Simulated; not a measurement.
# Al2H (quartet): one geometry, many settings at distance Al1–H3 = 3.477 Å

Aim: run Al2H (quartet) at one geometry under a spread of methods and options, and see what each costs and gives.

Method: the settings change from run to run; program: unnamed code, Gaussian basis.

19 further runs of the same task are left out: 17 that didn't finish, 2 set aside as unsound or not needed.

## (1) The system

The geometry derives from a PBE0/def2-TZVP stationary point (not a proven minimum). One bond is set to the value named and the two fragments are kept rigid.

3 atoms, charge 0, spin multiplicity 4.

Atoms are counted from 1 here; the program's logs count them from 0.

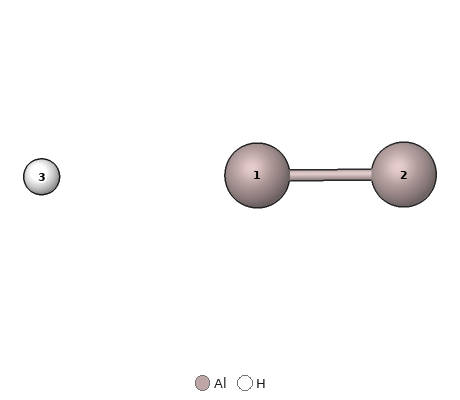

The structure; aluminium light grey, hydrogen white; atoms are numbered from 1 in the order of the file.

Coordinates:

```xyz
3

Al    0.00000    0.00000   -0.37219
Al    0.00000    0.00000   -2.73261
H     0.00000    0.00000    3.10480
```

## (2) HF/aug-cc-pVDZ

Contents of in.yaml:

```yaml
crystal:
  periodic: [false, false, false]
  atoms:
    - {symbol: Al, position_ang: [0.000000, 0.000000, -0.372195]}
    - {symbol: Al, position_ang: [0.000000, 0.000000, -2.732611]}
    - {symbol: H, position_ang: [0.000000, 0.000000, 3.104805]}
basis:
  gaussian: {orbitals: aug-cc-pVDZ}
magnetization: {spin_polarized: false, initial_magnetization: 3}
hamiltonian: {xc: hf, pseudopotentials: {relativity: none}}
scf: {lower_state_search: off}
output: {orbitals: {seedname: orbitals}}
```

The run is started by

```console
$ dft run in.yaml --threads 1 --pin off --events-out ev --progress --plain --max-ram 2393MiB
```

The log of the run:

```text
Functional definition: HF
  name "HF"
  cite "Fock, Z. Phys. 61, 126 (1930) doi:10.1007/BF01340294"
  parent pbe
  exchange = exact_x
  correlation = 0
these checks for a lower state are left out or cut short: stability, starts, cluster_reference, orbital_swaps, neighbouring_geometries, increment
629 factors; integrals over basis functions are off by at most 8.7e-4 eV
mean field evaluation 1: about -13176.3228 eV, gradient 5.4e0 eV
mean field evaluation 2: about -13176.3240 eV, gradient 5.4e0 eV
mean field evaluation 4: about -13177.0840 eV, gradient 2.2e0 eV
mean field evaluation 8: about -13177.1910 eV, gradient 8.1e-4 eV
mean field -13177.19101268 eV, -484.2528378953 hartree, gradient 2.4e-6 eV, S^2 3.750000; 0 other end points of the search recorded, 0 dependent functions left out
reference -13177.19101268 eV, -484.2528378953 hartree; 15, 12 occupied and 48, 51 virtual orbitals, 629 factors
Total energy: -13177.19101268 eV, -484.2528378953 hartree
Checks for a lower state left out: stability, starts, cluster_reference, orbital_swaps, neighbouring_geometries, increment
```

Run time: 1.5 s. Hardware: 1 thread of Intel Xeon at 2.50GHz, shared host.

## (3) BCCD(T) on UHF/6-31++G**

Contents of in.yaml:

```yaml
crystal:
  periodic: [false, false, false]
  atoms:
    - {symbol: Al, position_ang: [0.000000, 0.000000, -0.372195]}
    - {symbol: Al, position_ang: [0.000000, 0.000000, -2.732611]}
    - {symbol: H, position_ang: [0.000000, 0.000000, 3.104805]}
basis:
  gaussian: {orbitals: "6-31++G**"}
magnetization: {spin_polarized: true, initial_magnetization: 3}
hamiltonian: {pseudopotentials: {relativity: scalar}}
correlation: {method: bccd_t, electrons: valence, diis_vectors: 4}
scf: {lower_state_search: off}
```

Launched as before.

The log of the run (excerpt; [...] marks lines left out):

```text
Functional definition: HF
  name "HF"
  cite "Fock, Z. Phys. 61, 126 (1930) doi:10.1007/BF01340294"
  parent pbe
[...]
417 factors; integrals over basis functions are off by at most 1.4e-3 eV
[...]
mean field -13198.09457145 eV, -485.0210295111 hartree, gradient 1.9e-6 eV, S^2 4.252819; 0 other end points of the search recorded, 0 dependent functions left out
10 core orbitals not correlated: weight in the atoms' cores, before any rotation towards them, 1.000 or more for the frozen orbitals, at most 0.000 for the correlated occupied ones
reference -13198.09457145 eV, -485.0210295111 hartree; 5, 2 occupied and 37, 40 virtual orbitals, 417 factors
second order -1.98789000 eV of doubles, -0.00000000 eV of singles
cycle   1  -2.44811829 eV  change   -4.6e-1 eV  update   9.6e-2
[...]
cycle  21  -2.94489699 eV  change    3.0e-6 eV  update   7.7e-6
perturbative correction -0.20801120 eV, -0.0076442705 hartree
Total energy: -13201.24747964 eV, -485.1368967497 hartree
Relativity: scalar
Checks for a lower state left out: stability, starts, cluster_reference, orbital_swaps, neighbouring_geometries, increment
```

Wall time 4.2 s (1 thread of Intel Xeon at 2.50GHz, shared host).

From the report: ⟨S²⟩ of the determinant 4.253 (pure quartet: 3.75); correlation -3.1529 eV; largest double amplitude 0.13. The determinant is far from a pure spin state, so its energy mixes those of several spin states (harmless only where they are near-degenerate, as at dissociation).

## (4) MP2 on UHF/6-31G

Contents of in.yaml:

```yaml
crystal:
  periodic: [false, false, false]
  atoms:
    - {symbol: Al, position_ang: [0.000000, 0.000000, -0.372195]}
    - {symbol: Al, position_ang: [0.000000, 0.000000, -2.732611]}
    - {symbol: H, position_ang: [0.000000, 0.000000, 3.104805]}
basis:
  gaussian: {orbitals: 6-31G}
magnetization: {spin_polarized: true, initial_magnetization: 3}
correlation: {method: mp2, electrons: all}
output: {forces: true}
```

The command is unchanged.

The log of the run (excerpt; [...] marks lines left out):

```text
Functional definition: HF
  name "HF"
  cite "Fock, Z. Phys. 61, 126 (1930) doi:10.1007/BF01340294"
  parent pbe
[...]
308 factors; integrals over basis functions are off by at most 2.0e-4 eV
[...]
mean field -13176.08285915 eV, -484.2121140039 hartree, gradient 1.1e-6 eV, S^2 4.264245; 21 other end points of the search recorded, 0 dependent functions left out
reference -13176.08285915 eV, -484.2121140039 hartree; 15, 12 occupied and 13, 16 virtual orbitals, 308 factors
second order -1.38612340 eV of doubles, -0.00000000 eV of singles
[...]
Total energy: -13177.46898255 eV, -484.2630530994 hartree
Atom 0 at     0.000000     0.000000    -0.372195 Å, force     0.000000     0.000000     1.824169 eV/Å
Atom 1 at     0.000000     0.000000    -2.732611 Å, force    -0.000000    -0.000000    -1.761309 eV/Å
Atom 2 at     0.000000     0.000000     3.104805 Å, force    -0.000000    -0.000000    -0.062860 eV/Å
Dipole moment:     0.000000    -0.000000    -0.065351 e Å
```

Run time: 7.5 s. Hardware: 1 thread of Intel Xeon at 2.50GHz, shared host.

From the report: ⟨S²⟩ of the determinant 4.264 (pure quartet: 3.75). The determinant is far from a pure spin state, so its energy mixes those of several spin states (harmless only where they are near-degenerate, as at dissociation).

## (5) CASSCF(3,5)/6-31G

Edit in.yaml of step 4 so:

```diff
@@ -8,4 +8,3 @@
   gaussian: {orbitals: 6-31G}
-magnetization: {spin_polarized: true, initial_magnetization: 3}
-correlation: {method: mp2, electrons: all}
-output: {forces: true}
+magnetization: {spin_polarized: false, initial_magnetization: 3}
+correlation: {active_space: {window: {electrons: 3, orbitals: 5}}}
```

The command is unchanged.

The log of the run:

```text
Functional definition: HF
  name "HF"
  cite "Fock, Z. Phys. 61, 126 (1930) doi:10.1007/BF01340294"
  parent pbe
  exchange = exact_x
  correlation = 0
308 factors; integrals over basis functions are off by at most 2.0e-4 eV
mean field evaluation 1: about -13175.2147 eV, gradient 5.2e0 eV
mean field evaluation 2: about -13175.2212 eV, gradient 5.2e0 eV
mean field evaluation 4: about -13175.7612 eV, gradient 1.9e0 eV
mean field evaluation 8: about -13175.8298 eV, gradient 7.2e-4 eV
mean field evaluation 16: about -13175.7546 eV, gradient 1.4e-1 eV
mean field evaluation 32: about -13175.8279 eV, gradient 1.4e-1 eV
mean field evaluation 64: about -13175.7595 eV, gradient 7.5e-1 eV
mean field evaluation 96: about -13175.8298 eV, gradient 1.4e-5 eV
mean field -13175.82978060 eV, -484.2028135390 hartree, gradient 2.9e-6 eV, S^2 3.750000; 10 other end points of the search recorded, 0 dependent functions left out
reference -13175.82978060 eV, -484.2028135390 hartree; 15, 12 occupied and 13, 16 virtual orbitals, 308 factors
state -13176.05535429 eV, -484.2111032190 hartree
Total energy: -13176.05535429 eV, -484.2111032190 hartree
```

Run time: 6 s. Hardware: 1 thread of Intel Xeon at 2.50GHz, shared host.

From the report: 10 determinants; active occupations 1.00, 0.97, 0.97, 0.03, 0.03.

## (6) MP2 on ROHF/STO-3G

Edit in.yaml of step 5 so:

```diff
@@ -7,4 +7,4 @@
 basis:
-  gaussian: {orbitals: 6-31G}
+  gaussian: {orbitals: STO-3G, point_charges: [{charge: -1.00, position_ang: [4.350, 0.862, 0.308]}]}
 magnetization: {spin_polarized: false, initial_magnetization: 3}
-correlation: {active_space: {window: {electrons: 3, orbitals: 5}}}
+correlation: {method: mp2, electrons: all}
```

Same command.

The log of the run:

```text
Functional definition: HF
  name "HF"
  cite "Fock, Z. Phys. 61, 126 (1930) doi:10.1007/BF01340294"
  parent pbe
  exchange = exact_x
  correlation = 0
193 factors; integrals over basis functions are off by at most 1.1e-4 eV
mean field evaluation 1: about -13013.2805 eV, gradient 5.2e0 eV
mean field evaluation 2: about -13013.2849 eV, gradient 5.2e0 eV
mean field evaluation 4: about -13013.9437 eV, gradient 1.4e0 eV
mean field evaluation 8: about -13014.0062 eV, gradient 1.3e-3 eV
mean field evaluation 16: about -13013.9593 eV, gradient 9.5e-1 eV
mean field evaluation 32: about -13013.2843 eV, gradient 2.1e0 eV
mean field -13014.00609834 eV, -478.2559029037 hartree, gradient 9.6e-6 eV, S^2 3.750000; 9 other end points of the search recorded, 0 dependent functions left out
mean field evaluation 64: about -13014.0842 eV, gradient 5.1e-1 eV
mean field evaluation 96: about -13014.1066 eV, gradient 3.8e-2 eV
reference -13014.00609834 eV, -478.2559029037 hartree; 15, 12 occupied and 4, 7 virtual orbitals, 193 factors
second order -1.55822568 eV of doubles, -0.05793332 eV of singles
Total energy: -13015.62225733 eV, -478.3152956513 hartree
```

It took 3.9 s on 1 thread of Intel Xeon at 2.50GHz, shared host.

## (7) NEVPT4(SD)(7,8)/6-31G

Contents of in.yaml:

```yaml
crystal:
  periodic: [false, false, false]
  atoms:
    - {symbol: Al, position_ang: [0.000000, 0.000000, -0.372195]}
    - {symbol: Al, position_ang: [0.000000, 0.000000, -2.732611]}
    - {symbol: H, position_ang: [0.000000, 0.000000, 3.104805]}
basis:
  gaussian: {orbitals: 6-31G}
magnetization: {spin_polarized: false, initial_magnetization: 3}
correlation: {method: fic_nevpt4_sd, electrons: outside_noble_gas, active_space: {window: {electrons: 7, orbitals: 8}}}
scf: {lower_state_search: off}
```

The command is unchanged.

The log of the run (excerpt; [...] marks lines left out):

```text
Functional definition: HF
  name "HF"
  cite "Fock, Z. Phys. 61, 126 (1930) doi:10.1007/BF01340294"
  parent pbe
[...]
308 factors; integrals over basis functions are off by at most 2.0e-4 eV
[...]
mean field -13175.82978060 eV, -484.2028135390 hartree, gradient 2.9e-6 eV, S^2 3.750000; 0 other end points of the search recorded, 0 dependent functions left out
reference -13175.82978060 eV, -484.2028135390 hartree; 15, 12 occupied and 13, 16 virtual orbitals, 308 factors
state -13177.50315998 eV, -484.2643090969 hartree
state -13177.50315998 eV, -484.2643090969 hartree; corrected -13178.26929021 eV, -484.2924638636 hartree
Total energy: -13178.26929021 eV, -484.2924638636 hartree
Checks for a lower state left out: stability, starts, cluster_reference, orbital_swaps, neighbouring_geometries, increment
```

Run time: 6.5 s. Hardware: 1 thread of Intel Xeon at 2.50GHz, shared host.

From the report: 400 determinants; active occupations 1.97, 1.84, 1.00, 0.97, 0.97, 0.13, 0.06, 0.06.

(Continued in part 2 of 2.)
